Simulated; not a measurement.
## Run report: MgAl₃₁, geometry relaxation (part 1 of 3)

MgAl₃₁ (slab, 32 atoms in the cell), computed with DFT PBE, scalar-relativistic, plane waves, PAW, no spin polarisation.

The structure derives from a Materials Project entry. The input holds or restrains some coordinates. Forces given for the steps count only the free coordinates. It belongs to a series of runs on one base structure; here: Mg in place of Al, atoms relaxed. Figures and captions count atoms from 1; the log counts them from 0 in places.

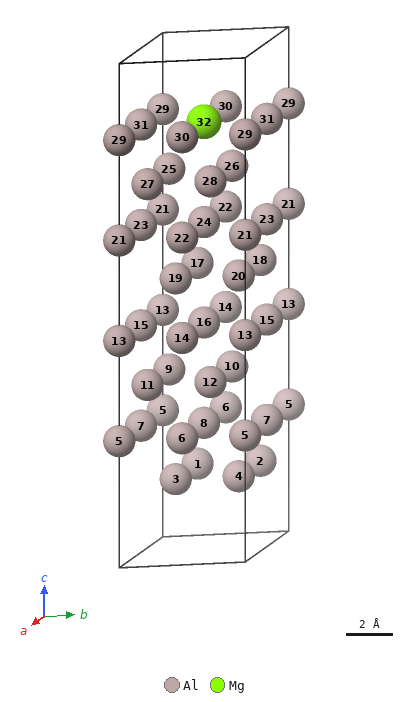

Fig. 1: The input geometry (spheres-only view of the cell of the calculation, with the vacuum cut short, seen slightly off an axis; atoms are numbered from 1 in the order of the input). An atom can appear more than once, as a periodic image.

Input file
```yaml
crystal:
  lattice:
    - [5.65415404, 0.0, 0.0]
    - [-2.82707702, 4.89664104, 0.0]
    - [0.0, 0.0, 33.0754875961]
  atoms:
    - { symbol: Al, position: [0.166666665, 0.33333333, 0.256987897] }
    - { symbol: Al, position: [0.166666665, 0.83333333, 0.256987897] }
    - { symbol: Al, position: [0.666666665, 0.33333333, 0.256987897] }
    - { symbol: Al, position: [0.666666665, 0.83333333, 0.256987897] }
    - { symbol: Al, position: [0.0, 0.0, 0.326419922] }
    - { symbol: Al, position: [0.0, 0.5, 0.326419922] }
    - { symbol: Al, position: [0.5, 0.0, 0.326419922] }
    - { symbol: Al, position: [0.5, 0.5, 0.326419922] }
    - { symbol: Al, position: [0.333333335, 0.16666667, 0.3958519573] }
    - { symbol: Al, position: [0.333333335, 0.66666667, 0.3958519573] }
    - { symbol: Al, position: [0.833333335, 0.16666667, 0.3958519573] }
    - { symbol: Al, position: [0.833333335, 0.66666667, 0.3958519573] }
    - { symbol: Al, position: [0.0, 0.0, 0.4652839823] }
    - { symbol: Al, position: [0.0, 0.5, 0.4652839823] }
    - { symbol: Al, position: [0.5, 0.0, 0.4652839823] }
    - { symbol: Al, position: [0.5, 0.5, 0.4652839823] }
    - { symbol: Al, position: [0.166666665, 0.33333333, 0.5347160177] }
    - { symbol: Al, position: [0.166666665, 0.83333333, 0.5347160177] }
    - { symbol: Al, position: [0.666666665, 0.33333333, 0.5347160177] }
    - { symbol: Al, position: [0.666666665, 0.83333333, 0.5347160177] }
    - { symbol: Al, position: [0.0, 0.0, 0.6041480427] }
    - { symbol: Al, position: [0.0, 0.5, 0.6041480427] }
    - { symbol: Al, position: [0.5, 0.0, 0.6041480427] }
    - { symbol: Al, position: [0.5, 0.5, 0.6041480427] }
    - { symbol: Al, position: [0.333333335, 0.16666667, 0.673580078] }
    - { symbol: Al, position: [0.333333335, 0.66666667, 0.673580078] }
    - { symbol: Al, position: [0.833333335, 0.16666667, 0.673580078] }
    - { symbol: Al, position: [0.833333335, 0.66666667, 0.673580078] }
    - { symbol: Al, position: [0.0, 0.0, 0.743012103] }
    - { symbol: Al, position: [0.0, 0.5, 0.743012103] }
    - { symbol: Al, position: [0.5, 0.0, 0.743012103] }
    - { symbol: Mg, position: [0.5, 0.5, 0.743012103] }
basis:
  ecutwfc: 420.0
  fft_grid_basis: typed
kpoints:
  mp_grid: { grid: [6, 6, 1] }
hamiltonian:
  xc: pbe
  pseudopotentials: { kind: paw }
scf:
  occupations: { method: gaussian, width: 0.1 }
output:
  forces: true
  eigenvalues: true
efield:
  axis: 3
  dipole_correction: true
  ramp_width: 0.04
relax:
  adjacent_minimum: "off"
  f_tol: 0.04
  max_steps: 40
  constraints: [{ sites: [0, 1, 2, 3, 4, 5, 6, 7, 8, 9, 10, 11, 12, 13, 14, 15] }]
```

Launch command:
```bash
dft run input.yaml --threads 4 --pin off --max-ram 8847MiB --backend cpu --events-out ev --progress --plain --runs-dir out
```

The program's output
```
Engine: dft, aarch64-unknown-linux-gnu
Pseudopotentials: kind: paw
Pseudopotential: Al, paw, valence charge 3, recommended cutoff 420 eV (normal), Al.paw
Pseudopotential: Mg, paw, valence charge 10, recommended cutoff 420 eV (normal), Mg.paw
Functional definition: PBE
  parameter kappa = 0.804
  parameter beta = 0.06672455060314922
  exchange = pbe_x(kappa = kappa, mu = beta*pi^2/3)
  correlation = pbe_c(beta = beta)
Crystal: 32 atoms, lattice volume = 915.740 Å³
Basis set: ecut = 420 eV, 17919 PW (Γ), exchange–correlation on 80×80×450 points (8 copies of the dense FFT grid, shifted against one another)
Bands: 84, of which v1, the nominal top of the filled ones, is band 52 counted from 1 (51 counted from 0)
Symmetry: 6 space group operations
Space group: P3m1 (ITA 156), of the structure as read, at distance tolerance 9.7e-5 Å
k-points: 7 of 36 (time reversal used)
Non-local potential: Al, projectors of the file, l = 0: 2, l = 1: 2, l = 2: 1
Non-local potential: Mg, projectors of the file, l = 0: 3, l = 1: 2, l = 2: 1
PAW form: soft (Blöchl's): semilocal exchange-correlation on the pseudo side does not see the compensation charge
PAW one-centre angular grid: Al, 110 points (default); XC on 64 Gauss nodes
PAW one-centre angular grid: Mg, 110 points (default); XC on 64 Gauss nodes
Initial density: superposition of atomic densities (neutral atoms: chi_scale 0, normalization atom), corrected by the library's trained network
Initial wavefunctions: pseudopotential atomic-orbital guess
Functional: x = pbe(κ = 0.804, μ = 0.2195149727645171), c = pbe(β = 0.06672455060314922)
SCF iter   1: F=—  HF=-18583.090562 eV  |F-HF|=—  |Δ(HF+E_count)|=         —  Δρ=1.83e-3  dr2=1.36e0  ethr=1.77e-3  p=0.013 e·Å  D=2.49e-3 V/Å  ΔV_dip=-0.08 eV  dr2_dipole=9.83e-4  V_vac-E_F(+/−)=4.08/4.17 eV  ⟨swp⟩=9.3  Hψ=3491  notcnv=0  defer=20
efield: sawtooth ramp at fractional position 0.9800 (placed from the atoms, in the widest stretch of the axis that holds none; the zero of the levels goes with the place), width 0.0400; the density the first Hamiltonian is built on has a dipole p = 0.013 e·Å; the dipole correction subtracts the counter field D = 2.49e-3 V/Å, which shifts the + side's vacuum level by -0.08 eV against the − side's; the planar-averaged density in the ramp window peaks in size at 1.0e-5 e/Å³
preconditioner: auto → LDOS  [metal: Δε(μ)=0.024 eV  Ē_g=6.644 eV  σ=0.100 eV  W_gap=0.14  n_scr=108 (ndim 8)  ℏωp=12.0 eV  f_vac=0.375  D(μ)=12.19/eV (n_scr^D=70)  β→1.0]
SCF iter   2: F=—  HF=-18583.066610 eV  |F-HF|=—  |Δ(HF+E_count)|=   2.40e-2  Δρ=6.15e-4  dr2=5.74e-2  ethr=1.32e-3  p=0.020 e·Å  D=4.00e-3 V/Å  ΔV_dip=-0.13 eV  dr2_dipole=4.76e-3  V_vac-E_F(+/−)=4.02/4.15 eV  ⟨swp⟩=1.0  Hψ=679  notcnv=0  defer=36
SCF iter   3: F=—  HF=-18583.065785 eV  |F-HF|=—  |Δ(HF+E_count)|=   8.25e-4  Δρ=1.31e-4  dr2=1.61e-3  ethr=5.57e-5  p=0.021 e·Å  D=4.14e-3 V/Å  ΔV_dip=-0.14 eV  dr2_dipole=4.29e-6  V_vac-E_F(+/−)=4.01/4.15 eV  ⟨swp⟩=2.1  Hψ=552  notcnv=0  defer=39
SCF iter   4: F=—  HF=-18583.065857 eV  |F-HF|=—  |Δ(HF+E_count)|=   7.23e-5  Δρ=4.09e-5  dr2=2.29e-4  ethr=1.56e-6  p=0.021 e·Å  D=4.11e-3 V/Å  ΔV_dip=-0.14 eV  dr2_dipole=6.27e-5  V_vac-E_F(+/−)=4.00/4.14 eV  ⟨swp⟩=2.0  Hψ=714  notcnv=0  defer=39
iter 5 did not close the SCF: its close was put off for the readings that it lacked (scf_convergence_deferred on its scf_iter line)
SCF iter   5: F=-18583.065841 eV  HF=-18583.065854 eV  |F-HF|=1.36e-5  |Δ(HF+E_count)|=   2.85e-6  Δρ=1.55e-5  dr2=1.70e-5  ethr=2.23e-7  p=0.021 e·Å  D=4.08e-3 V/Å  ΔV_dip=-0.14 eV  dr2_dipole=8.50e-7  V_vac-E_F(+/−)=4.00/4.14 eV  ⟨swp⟩=2.0  Hψ=694  notcnv=0  defer=40
SCF iter   6: F=-18583.065855 eV  HF=-18583.065855 eV  |F-HF|=3.90e-7  |Δ(HF+E_count)|=   4.84e-7  Δρ=3.98e-6  dr2=6.88e-7  ethr=1.65e-8  p=0.021 e·Å  D=4.07e-3 V/Å  ΔV_dip=-0.13 eV  dr2_dipole=1.85e-7  V_vac-E_F(+/−)=4.00/4.13 eV  ⟨swp⟩=55.9  Hψ=4689  notcnv=0
SCF 1 converged in 6 iterations: F = -18583.065855 eV  dr2 = 6.88e-7
  greatest PAW one-centre occupation: 1.000 electrons in one spin orbital (limit 2), on the Mg atom at site 31 (counted from 0), in its partial waves of l = 0
relax step   1: F+E_penalty+E_count = -18583.06585457 eV  Δ(F+E_penalty+E_count) = +0.000e0 eV  max|allowed force component| = 9.119e-1 eV/Å  Δτ_max = 0.0000 Å  (6 SCF iters, dr2 threshold 4.00e-5 eV, accepted)
Initial density: handed on by an earlier stage of this run
Initial wavefunctions: those handed on with the density
iter 1 solved again at ethr=2.69e-4 eV; its pass at ethr=3.10e-3 eV (dr2=2.77e-1 eV) is discarded
SCF iter   1: F=—  HF=-18583.225450 eV  |F-HF|=—  |Δ(HF+E_count)|=         —  Δρ=1.40e-3  dr2=2.04e-1  ethr=2.69e-4  p=0.021 e·Å  D=4.07e-3 V/Å  ΔV_dip=-0.13 eV  dr2_dipole=3.78e-2  V_vac-E_F(+/−)=4.00/4.13 eV  ⟨swp⟩=1.6  Hψ=2053  notcnv=0  defer=140
efield: sawtooth ramp at fractional position 0.9800 (handed on by an earlier solve), width 0.0400; the density the first Hamiltonian is built on has a dipole p = 0.021 e·Å; the dipole correction subtracts the counter field D = 4.07e-3 V/Å, which shifts the + side's vacuum level by -0.13 eV against the − side's; the planar-averaged density in the ramp window peaks in size at 2.3e-7 e/Å³
preconditioner: auto → LDOS  [metal: Δε(μ)=0.047 eV  Ē_g=6.603 eV  σ=0.100 eV  W_gap=0.25  n_scr=108 (ndim 8)  ℏωp=12.0 eV  f_vac=0.371  D(μ)=11.12/eV (n_scr^D=56)  β→1.0]
SCF iter   2: F=—  HF=-18583.212978 eV  |F-HF|=—  |Δ(HF+E_count)|=   1.25e-2  Δρ=7.37e-4  dr2=4.38e-2  ethr=1.98e-4  p=0.021 e·Å  D=4.20e-3 V/Å  ΔV_dip=-0.14 eV  dr2_dipole=6.66e-3  V_vac-E_F(+/−)=4.01/4.15 eV  ⟨swp⟩=2.0  Hψ=647  notcnv=0  defer=140
SCF iter   3: F=—  HF=-18583.209442 eV  |F-HF|=—  |Δ(HF+E_count)|=   3.54e-3  Δρ=1.61e-4  dr2=1.06e-3  ethr=4.25e-5  p=0.026 e·Å  D=5.21e-3 V/Å  ΔV_dip=-0.17 eV  dr2_dipole=1.10e-5  V_vac-E_F(+/−)=3.97/4.14 eV  ⟨swp⟩=2.3  Hψ=781  notcnv=0  defer=141
SCF iter   4: F=-18583.209387 eV  HF=-18583.209391 eV  |F-HF|=3.98e-6  |Δ(HF+E_count)|=   5.09e-5  Δρ=4.26e-5  dr2=4.72e-5  ethr=5.05e-8  p=0.028 e·Å  D=5.47e-3 V/Å  ΔV_dip=-0.18 eV  dr2_dipole=5.58e-7  V_vac-E_F(+/−)=3.96/4.15 eV  ⟨swp⟩=34.0  Hψ=4886  notcnv=0
SCF 2 converged in 4 iterations: F = -18583.209387 eV  dr2 = 4.72e-5
relax step   2: F+E_penalty+E_count = -18583.20938730 eV  Δ(F+E_penalty+E_count) = -1.435e-1 eV  max|allowed force component| = 3.521e-1 eV/Å  Δτ_max = 0.1947 Å  (4 SCF iters, dr2 threshold 5.20e-5 eV, accepted)
SCF iter   1: F=—  HF=-18583.279433 eV  |F-HF|=—  |Δ(HF+E_count)|=         —  Δρ=1.35e-3  dr2=2.26e-1  ethr=2.61e-3  p=0.028 e·Å  D=5.47e-3 V/Å  ΔV_dip=-0.18 eV  dr2_dipole=4.08e-2  V_vac-E_F(+/−)=3.97/4.15 eV  ⟨swp⟩=3.9  Hψ=1410  notcnv=0  defer=123
efield: sawtooth ramp at fractional position 0.9800 (handed on by an earlier solve), width 0.0400; the density the first Hamiltonian is built on has a dipole p = 0.028 e·Å; the dipole correction subtracts the counter field D = 5.47e-3 V/Å, which shifts the + side's vacuum level by -0.18 eV against the − side's; the planar-averaged density in the ramp window peaks in size at 7.3e-7 e/Å³
preconditioner: auto → LDOS  [metal: Δε(μ)=0.051 eV  Ē_g=6.581 eV  σ=0.100 eV  W_gap=0.28  n_scr=108 (ndim 8)  ℏωp=12.0 eV  f_vac=0.367  D(μ)=11.69/eV (n_scr^D=70)  β→1.0]
SCF iter   2: F=—  HF=-18583.276506 eV  |F-HF|=—  |Δ(HF+E_count)|=   2.93e-3  Δρ=4.54e-4  dr2=1.14e-1  ethr=2.19e-4  p=0.034 e·Å  D=6.68e-3 V/Å  ΔV_dip=-0.22 eV  dr2_dipole=7.85e-2  V_vac-E_F(+/−)=3.95/4.17 eV  ⟨swp⟩=1.6  Hψ=683  notcnv=0  defer=151
SCF iter   3: F=—  HF=-18583.274619 eV  |F-HF|=—  |Δ(HF+E_count)|=   1.89e-3  Δρ=1.29e-4  dr2=1.79e-3  ethr=1.11e-4  p=0.035 e·Å  D=6.93e-3 V/Å  ΔV_dip=-0.23 eV  dr2_dipole=9.74e-4  V_vac-E_F(+/−)=3.93/4.16 eV  ⟨swp⟩=1.9  Hψ=528  notcnv=0  defer=151
SCF iter   4: F=—  HF=-18583.273995 eV  |F-HF|=—  |Δ(HF+E_count)|=   6.24e-4  Δρ=5.13e-5  dr2=1.77e-4  ethr=1.74e-6  p=0.036 e·Å  D=7.21e-3 V/Å  ΔV_dip=-0.24 eV  dr2_dipole=3.86e-7  V_vac-E_F(+/−)=3.92/4.16 eV  ⟨swp⟩=2.1  Hψ=778  notcnv=0  defer=151
SCF iter   5: F=—  HF=-18583.273985 eV  |F-HF|=—  |Δ(HF+E_count)|=   9.78e-6  Δρ=1.20e-5  dr2=3.75e-5  ethr=1.72e-7  p=0.037 e·Å  D=7.26e-3 V/Å  ΔV_dip=-0.24 eV  dr2_dipole=2.87e-5  V_vac-E_F(+/−)=3.92/4.16 eV  ⟨swp⟩=2.3  Hψ=617  notcnv=0  defer=151
iter 6 did not close the SCF: its close was put off until two iterations running show no level that it waits for move by more than its bar (scf_convergence_deferred on its scf_iter line)
SCF iter   6: F=-18583.273988 eV  HF=-18583.273988 eV  |F-HF|=3.28e-8  |Δ(HF+E_count)|=   3.20e-6  Δρ=5.51e-6  dr2=9.31e-7  ethr=7.52e-9  p=0.037 e·Å  D=7.32e-3 V/Å  ΔV_dip=-0.24 eV  dr2_dipole=2.96e-8  V_vac-E_F(+/−)=3.92/4.16 eV  ⟨swp⟩=24.4  Hψ=4316  notcnv=0
SCF iter   7: F=-18583.273988 eV  HF=-18583.273989 eV  |F-HF|=6.18e-7  |Δ(HF+E_count)|=   4.68e-7  Δρ=1.70e-6  dr2=4.79e-7  ethr=9.04e-10  p=0.037 e·Å  D=7.34e-3 V/Å  ΔV_dip=-0.24 eV  dr2_dipole=2.13e-7  V_vac-E_F(+/−)=3.92/4.16 eV  ⟨swp⟩=7.9  Hψ=2155  notcnv=0
SCF 3 converged in 7 iterations: F = -18583.273988 eV  dr2 = 4.79e-7
relax step   3: F+E_penalty+E_count = -18583.27398812 eV  Δ(F+E_penalty+E_count) = -6.460e-2 eV  max|allowed force component| = 1.392e-1 eV/Å  Δτ_max = 0.1961 Å  (7 SCF iters, dr2 threshold 7.75e-6 eV, accepted)
iter 1 solved again at ethr=6.13e-4 eV; its pass at ethr=3.10e-3 eV (dr2=6.31e-1 eV) is discarded
```

Run time: the PBE relaxation behind this (32 atoms in its input) took 97 s of wall time on 4 threads of Arm Neoverse V2, with a peak memory of 1.9 GiB. The host was shared with other jobs. The program was a development build.
